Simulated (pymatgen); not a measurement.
# InAs seen with X-rays and with neutrons

InAs (space group F4̄3m, No. 216), with a = 6.036 Å. Both patterns were computed from this one structure by kinematic theory, for Mo Kα radiation (0.7107 Å) and neutrons of 1.1545 Å (nuclear scattering alone). The axis Q = 4π sin θ/λ doesn’t depend on the wavelength, so lines of the same planes stand at the same place.

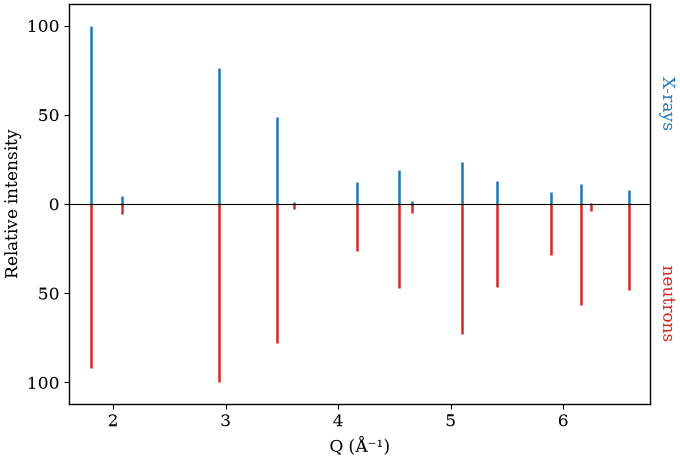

In the range that both cover, (111) (d = 3.485 Å) is the strongest line with X-rays and (220) (d = 2.134 Å) with neutrons. (422) goes from 24 % with X-rays to 73 % with neutrons. X-rays scatter from electrons, so In with 49 of them outweighs As with 33, and the atoms' scattering falls off towards high Q. Neutrons scatter from nuclei, without such a fall-off, and with scattering lengths that have nothing to do with the number of electrons: 4.1 fm for In and 6.6 fm for As. The X-ray pattern was computed with B factors of 0.7 to 1.0 Å², the neutron pattern with the atoms at rest. Both patterns are scaled to their strongest line in the range shown; lines under about 0.5 % are missing.

Measured cost of the runs behind these results (pymatgen, InAs), all on 1 thread of Arm Neoverse N1, shared host:

| run | wall time |
| --- | --- |
| X-ray powder pattern | 1.9 s |
| neutron powder pattern | 1.9 s |
